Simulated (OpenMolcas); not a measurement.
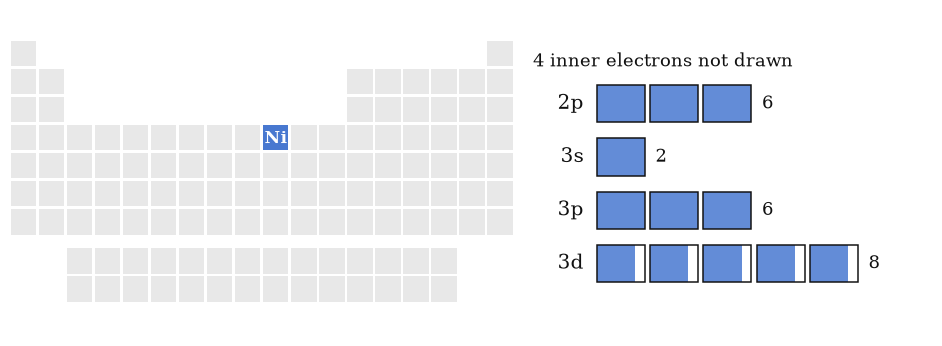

**Figure 1.** Left, the place of nickel in the periodic table; right, the outer shells of the leading configuration of the lowest level: a box for each of the 2l + 1 orbitals, shaded by the share of the shell that is filled, with the electron count at the right.

Ni²⁺: multiconfigurational calculation

Ni²⁺, among 6 point charges of −1.43 e at 2.05 Å, octahedron (Oh), whose field is part of the energies. Computed at this level: state-averaged CASSCF, active space 8 electrons in the shell 3d, basis ANO-RCC-VDZP, DKH2 scalar Hamiltonian, spin-orbit coupling by RASSI with atomic mean-field integrals (OpenMolcas).

### Results in brief

- outcome: converged
- energy of the lowest spin-free term: −1522.63031 hartree
- energy of the lowest spin-orbit level: −1522.63171 hartree
- largest spread among components of a term: 0.0 cm⁻¹
- hardware: 1 CPU thread, shared host
- wall time: 5.4 s

### Remarks

Without dynamic correlation the splittings between terms come out too large, often by 20 to 50 %. Limits: point charges lack covalency, field too small at true ligand charges.

### The input
```
&GATEWAY
Coord
1

Ni 0.0 0.0 0.0
Basis=ANO-RCC-VDZP
Group=XYZ
NoMove
AngMom=0.0 0.0 0.0
AMFI
XField
3 Angstrom 0
2.050000 0.000000 0.000000 -1.430000
0.000000 2.050000 0.000000 -1.430000
0.000000 0.000000 2.050000 -1.430000
&SEWARD
&RASSCF
FileOrb=start.orb
Symmetry=1
Spin=3
nActEl=8 0 0
Inactive=3 6
Ras2=5 0
CIRoot=10 10 1
SDav=10
CIMx=300
Iter=120 100
PrWF=0.3
OrbListing=Nothing
MaxOrb=0
>>> COPY $Project.JobIph JOB001
&RASSCF
FileOrb=start.orb
Symmetry=1
Spin=1
nActEl=8 0 0
Inactive=3 6
Ras2=5 0
CIRoot=15 15 1
SDav=15
CIMx=300
Iter=120 100
PrWF=0.3
OrbListing=Nothing
MaxOrb=0
>>> COPY $Project.JobIph JOB002
&RASSI
NrOfJobIphs=2 10 15
1 2 3 4 5 6 7 8 9 10
1 2 3 4 5 6 7 8 9 10 11 12 13 14 15
IphNames
JOB001
JOB002
EJob
SpinOrbit
DIPRint=1.0
SOCoupling=1000.0
Subsets=2
Property=9
'ANGMOM' 1 'ANGMOM' 2 'ANGMOM' 3 'MLTPL  1' 1 'MLTPL  1' 2 'MLTPL  1' 3
'AMFI' 1 'AMFI' 2 'AMFI' 3
SOProperty=3
'ANGMOM' 1 'ANGMOM' 2 'ANGMOM' 3
```

The file start.orb holds starting orbitals from an earlier step. A driver script formed the levels outside the program, from RASSI's spin-orbit matrix and the active-space energies, averaged over the components of each term or state.

Command:
```bash
OMP_NUM_THREADS=1 MOLCAS_MEM=1689 MOLCAS_PROJECT=a pymolcas a.inp > a.log  # once for each step of the input, in one work folder
```

### The program's output (extracts)
```
--- SEWARD ---
Basis set label: NI.ANO-RCC...5S4P2D1F.

      Electronic valence basis set:
      ------------------
      Associated Effective Charge  28.000000 au
      Associated Actual Charge     28.000000 au
      Nuclear Model: Point charge

      Shell  nPrim  nBasis  Cartesian Spherical Contaminant
         s      21       5        X
         p      15       4        X
         d      10       2                 X
         f       6       1                 X
                  Relativistic Douglas-Kroll-Hess integrals:
                    - DKH order of Hamiltonian: 2
                    - DKH order of Properties : 0
                  Atomic mean-field integrals
--- RASSCF ---
Wave function specifications:
      -----------------------------

      Number of closed shell electrons          18
      Number of electrons in active shells       8
      Max number of holes in RAS1 space          0
      Max nr of electrons in RAS3 space          0
      Number of inactive orbitals                9
      Number of active orbitals                  5
      Number of secondary orbitals              20
      Spin quantum number                      1.0
      State symmetry                             1
Orbital specifications:
      -----------------------

      Symmetry species                           1   2
                                                ag  au
      Frozen orbitals                            0   0
      Inactive orbitals                          3   6
      Active orbitals                            5   0
      RAS1 orbitals                              0   0
      RAS2 orbitals                              5   0
      RAS3 orbitals                              0   0
      Secondary orbitals                         7  13
      Deleted orbitals                           0   0
      Number of basis functions                 15  19
      Number of CSFs                            10
      Number of root(s) required                10
      Iter CI   SX   CI       RASSCF       Energy    max ROT     max BLB   max BLB  Level Ln srch  Step   QN
          iter iter root      energy       change     param      element    value   shift minimum  type update
 Nr of preliminary CI iterations:   1
      Total energies have been shifted. Add                -1000.00 au
        1   1    6    0  -522.51031908    0.00E+00  -9.06E-02    8  15 1  3.32E-01*  0.02   0.00    SX    NO
        2   1    6    0  -522.53356311   -2.32E-02*  6.26E-02    5  11 2  2.84E-01*  0.34   0.00    SX    NO
        3   1    6    0  -522.55858764   -2.50E-02* -4.97E-02    5  11 2 -2.01E-01*  0.08   0.00    SX    NO
        4   1    6    0  -522.56431864   -5.73E-03*  4.30E-02    5  11 2  1.74E-01*  0.29   0.00    SX    NO
        5   1    5    0  -522.57307643   -8.76E-03* -1.74E-02    5  11 2 -1.43E-01*  0.11   0.56    LS   YES
        6   1    5    0  -522.58783438   -1.48E-02* -1.49E-03    4  10 2 -1.41E-02*  0.18   1.09    QN   YES
        7   1    4    0  -522.58793401   -9.96E-05* -1.10E-04    5  11 2 -7.55E-04*  0.18   1.03    QN   YES
        8   1    3    0  -522.58793437   -3.64E-07* -4.07E-05    7  14 1 -1.21E-04*  0.18   1.23    QN   YES
        9   1    4    0  -522.58793440   -2.47E-08* -5.14E-06    4  10 2  2.60E-05   0.18   1.09    QN   YES
       10   1    3    0  -522.58793440   -5.38E-10   9.43E-07    6  12 2  5.86E-06   0.18   1.15    QN   YES
      Convergence after 10 iterations
       11   1    3    0  -522.58793440   -1.66E-11   9.43E-07    4  11 1  3.19E-07   0.18   1.15    QN   YES
      Natural orbitals and occupation numbers for root  1
      sym 1:   2.000000   2.000000   1.000000   2.000000   1.000000
      Natural orbitals and occupation numbers for root  2
      sym 1:   1.937272   1.062728   1.062728   1.937272   2.000000
      Natural orbitals and occupation numbers for root  3
      sym 1:   1.996478   2.000000   1.996478   1.003522   1.003522
::    RASSCF root number  1 Total energy:  -1522.63030666
::    RASSCF root number  2 Total energy:  -1522.61709775
::    RASSCF root number  3 Total energy:  -1522.61709775
::    RASSCF root number  4 Total energy:  -1522.61709775
::    RASSCF root number  5 Total energy:  -1522.60669855
::    RASSCF root number  6 Total energy:  -1522.60669855
::    RASSCF root number  7 Total energy:  -1522.60669855
::    RASSCF root number  8 Total energy:  -1522.52588280
::    RASSCF root number  9 Total energy:  -1522.52588280
::    RASSCF root number 10 Total energy:  -1522.52588280
--- RASSCF ---
Wave function specifications:
      -----------------------------

      Number of closed shell electrons          18
      Number of electrons in active shells       8
      Max number of holes in RAS1 space          0
      Max nr of electrons in RAS3 space          0
      Number of inactive orbitals                9
      Number of active orbitals                  5
      Number of secondary orbitals              20
      Spin quantum number                      0.0
      State symmetry                             1
Orbital specifications:
      -----------------------

      Symmetry species                           1   2
                                                ag  au
      Frozen orbitals                            0   0
      Inactive orbitals                          3   6
      Active orbitals                            5   0
      RAS1 orbitals                              0   0
      RAS2 orbitals                              5   0
      RAS3 orbitals                              0   0
      Secondary orbitals                         7  13
      Deleted orbitals                           0   0
      Number of basis functions                 15  19
      Number of CSFs                            15
      Number of root(s) required                15
      Iter CI   SX   CI       RASSCF       Energy    max ROT     max BLB   max BLB  Level Ln srch  Step   QN
          iter iter root      energy       change     param      element    value   shift minimum  type update
 Nr of preliminary CI iterations:   1
      Total energies have been shifted. Add                -1000.00 au
        1   1    3    0  -522.50321703    0.00E+00   3.26E-03    6  13 1 -1.17E-02*  0.18   0.00    SX    NO
        2   1    5    0  -522.50328603   -6.90E-05*  2.00E-03    6  12 2 -1.08E-02*  0.17   0.00    SX    NO
        3   1    5    0  -522.50330113   -1.51E-05* -1.96E-03    6  12 2  7.59E-03*  0.18   0.00    SX    NO
        4   1    5    0  -522.50331200   -1.09E-05* -1.69E-03    6  12 2 -7.08E-03*  0.17   0.00    SX    NO
        5   1    5    0  -522.50332009   -8.08E-06* -7.91E-04    6  12 2  6.20E-03*  0.18   0.53    LS   YES
        6   1    3    0  -522.50334999   -2.99E-05*  8.40E-06    6  13 1 -4.01E-05   0.18   1.00    QN   YES
        7   1    3    0  -522.50335000   -1.78E-09   1.59E-06    6  12 2 -8.46E-06   0.18   1.17    QN   YES
      Convergence after  7 iterations
        8   1    3    0  -522.50335000   -6.18E-11   1.59E-06    6  12 2 -3.62E-07   0.18   1.17    QN   YES
      Natural orbitals and occupation numbers for root  1
      sym 1:   1.851140   1.749873   1.206026   1.986935   1.206026
      Natural orbitals and occupation numbers for root  2
      sym 1:   1.874158   1.975425   1.206026   1.738363   1.206026
      Natural orbitals and occupation numbers for root  3
      sym 1:   1.690930   1.694492   1.999977   1.305979   1.308621
::    RASSCF root number  1 Total energy:  -1522.54880757
::    RASSCF root number  2 Total energy:  -1522.54880757
::    RASSCF root number  3 Total energy:  -1522.53985889
::    RASSCF root number  4 Total energy:  -1522.53985889
::    RASSCF root number  5 Total energy:  -1522.53985889
::    RASSCF root number  6 Total energy:  -1522.50591596
::    RASSCF root number  7 Total energy:  -1522.50314981
::    RASSCF root number  8 Total energy:  -1522.50314981
::    RASSCF root number  9 Total energy:  -1522.50314981
::    RASSCF root number 10 Total energy:  -1522.49846358
::    RASSCF root number 11 Total energy:  -1522.49846358
::    RASSCF root number 12 Total energy:  -1522.49564301
::    RASSCF root number 13 Total energy:  -1522.49564301
::    RASSCF root number 14 Total energy:  -1522.49564301
::    RASSCF root number 15 Total energy:  -1522.33383655
--- RASSI ---
SPIN-FREE ENERGIES:
  (Shifted by EMIN (a.u.) =      -1522.6303066642)

 SF State       Relative EMIN(au)   Rel lowest level(eV)    D:o, cm**(-1)      L_eff

     1             0.0000000000        0.0000000000              0.0000         3.0
     2             0.0132089116        0.3594327945           2899.0210         3.0
     3             0.0132089116        0.3594327945           2899.0210         3.0
     4             0.0132089116        0.3594327945           2899.0210         3.0
     5             0.0236081094        0.6424093836           5181.3811         3.0
     6             0.0236081094        0.6424093836           5181.3811         3.0
     7             0.0236081094        0.6424093836           5181.3811         3.0
    11             0.0814990957        2.2177033714          17886.9840         2.2
    12             0.0814990957        2.2177033714          17886.9840         2.2
    13             0.0904477719        2.4612092553          19850.9914         2.1
    14             0.0904477719        2.4612092553          19850.9914         2.1
    15             0.0904477719        2.4612092553          19850.9914         2.1
    10             0.1044238666        2.8415181686          22918.3896         1.0
     8             0.1044238666        2.8415181686          22918.3896         1.0
     9             0.1044238666        2.8415181686          22918.3896         1.0
    16             0.1243907030        3.3848434654          27300.6037         4.0
    17             0.1271568545        3.4601142827          27907.7038         4.0
    18             0.1271568545        3.4601142827          27907.7038         4.0
    19             0.1271568545        3.4601142827          27907.7038         4.0
    20             0.1318430838        3.5876330780          28936.2122         3.9
    21             0.1318430838        3.5876330780          28936.2122         3.9
    22             0.1346636540        3.6643847017          29555.2558         4.0
    23             0.1346636540        3.6643847017          29555.2558         4.0
    24             0.1346636540        3.6643847017          29555.2558         4.0
    25             0.2964701169        8.0673628601          65067.6696         0.1
     Dipole printing threshold changed to   1.00000000E+00
Eigenvalues of complex Hamiltonian:
   -----------------------------------
  (Shifted by EMIN (a.u.) =      -1522.6303066642)

 SO State       Relative EMIN(au)   Rel lowest level(eV)    D:o, cm**(-1)     J-value

     1            -0.0014018332        0.0000000000              0.0000         2.8
     2            -0.0014018332        0.0000000000              0.0000         2.9
     3            -0.0014018332        0.0000000000              0.0000         3.0
     4             0.0105186579        0.3243730881           2616.2454         3.4
     5             0.0105186579        0.3243730881           2616.2454         2.7
     6             0.0114411080        0.3494742341           2818.6998         3.3
     7             0.0114411080        0.3494742341           2818.6998         3.3
     8             0.0114411080        0.3494742341           2818.6998         2.1
     9             0.0143877039        0.4296551927           3465.4028         2.3
    10             0.0143877039        0.4296551927           3465.4028         2.3
    11             0.0143877039        0.4296551927           3465.4028         2.3
    12             0.0147537205        0.4396150117           3545.7342         2.4
    13             0.0188575655        0.5512863233           4446.4241         3.2
    14             0.0221881737        0.6419167904           5177.4081         2.7
    15             0.0221881737        0.6419167904           5177.4081         2.7
    16             0.0221881737        0.6419167904           5177.4081         2.6
    17             0.0265465043        0.7605130066           6133.9511         2.1
    18             0.0265465043        0.7605130066           6133.9511         2.1
    19             0.0265465043        0.7605130066           6133.9511         1.9
    20             0.0273138620        0.7813938746           6302.3666         2.1
    21             0.0273138620        0.7813938746           6302.3666         1.4
    22             0.0811406195        2.2460945627          18115.9744         1.3
    23             0.0811406195        2.2460945627          18115.9744         2.0
    24             0.0891757419        2.4647413813          19879.4799         1.1
    25             0.0891757419        2.4647413813          19879.4799         1.8
    26             0.0891757419        2.4647413813          19879.4799         1.8
    27             0.1036409485        2.8583597067          23054.2258         1.3
    28             0.1036409485        2.8583597067          23054.2258         1.8
    29             0.1044345454        2.8799545786          23228.4002         1.8
    30             0.1044345454        2.8799545786          23228.4002         1.1
    31             0.1044345454        2.8799545786          23228.4002         1.7
    32             0.1059791473        2.9219853364          23567.4011         1.0
    33             0.1059791473        2.9219853364          23567.4011         0.7
    34             0.1059791473        2.9219853364          23567.4011         0.7
    35             0.1072229173        2.9558300416          23840.3771         0.0
    36             0.1244878666        3.4256332460          27629.5955         3.2
    37             0.1272445043        3.5006451786          28234.6075         3.8
    38             0.1272445043        3.5006451786          28234.6075         3.8
    39             0.1272445043        3.5006451786          28234.6075         1.6
    40             0.1319689792        3.6292046912          29271.5099         3.4
    41             0.1319689792        3.6292046912          29271.5099         2.8
Weights of the five most important spin-orbit-free states for each spin-orbit state.

 SO State  Total energy (au)           Spin-free states, spin, and weights
 -------------------------------------------------------------------------------------------------------
    1        -0.001402       1 1.0  0.9179    2 1.0  0.0359    4 1.0  0.0353    3 1.0  0.0092    5 1.0  0.0005
    2        -0.001402       1 1.0  0.9179    3 1.0  0.0384    4 1.0  0.0356    2 1.0  0.0063    7 1.0  0.0005
    3        -0.001402       1 1.0  0.9179    2 1.0  0.0381    3 1.0  0.0327    4 1.0  0.0094    6 1.0  0.0007
    4         0.010519       4 1.0  0.5514    3 1.0  0.2026    2 1.0  0.1428    5 1.0  0.0407    6 1.0  0.0372
    5         0.010519       2 1.0  0.4551    3 1.0  0.3952    4 1.0  0.0464    7 1.0  0.0439    6 1.0  0.0308
    6         0.011441       4 1.0  0.4440    3 1.0  0.2860    2 1.0  0.1799    7 1.0  0.0356    5 1.0  0.0274
    7         0.011441       4 1.0  0.4520    2 1.0  0.2881    3 1.0  0.1698    7 1.0  0.0404    6 1.0  0.0270
    8         0.011441       3 1.0  0.4540    2 1.0  0.4419    5 1.0  0.0399    6 1.0  0.0360    4 1.0  0.0139
    9         0.014388       4 1.0  0.4208    3 1.0  0.3828    1 1.0  0.0798    2 1.0  0.0588    7 1.0  0.0206
   10         0.014388       2 1.0  0.4019    4 1.0  0.3714    3 1.0  0.0890    1 1.0  0.0798    7 1.0  0.0226
   11         0.014388       2 1.0  0.4017    3 1.0  0.3906    1 1.0  0.0798    4 1.0  0.0701    5 1.0  0.0236
   12         0.014754       2 1.0  0.3333    4 1.0  0.3333    3 1.0  0.3333    1 1.0  0.0000    5 1.0  0.0000
```

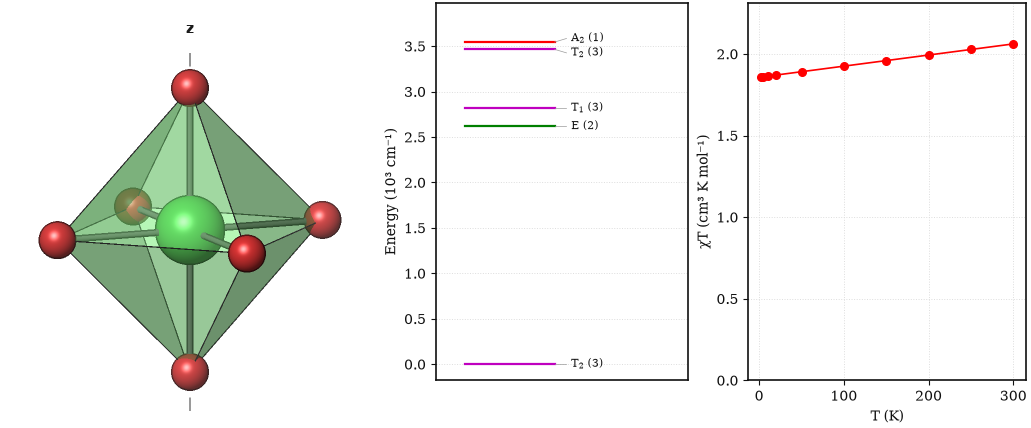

**Figure 2.** Ni²⁺ (3d⁸) among 6 point charges of −1.43 e at 2.05 Å, arranged as: octahedron (Oh), with its levels and susceptibility. Labels give the representation in O, Td, D4 or D3 as the site allows (double group for half-integer spin) where it could be assigned and, in brackets, the degeneracy; spin-free states, where drawn, share the zero of the spin-orbit levels. Powder susceptibility by Van Vleck's formula. The ground level is T₂, 3-fold degenerate, 100 % from states of spin multiplicity 3. The next level lies at 2,620 cm⁻¹ (E). χT is 1.86 cm³ K mol⁻¹ at 2 K and 2.06 at 300 K, an effective moment of 4.06 μB.
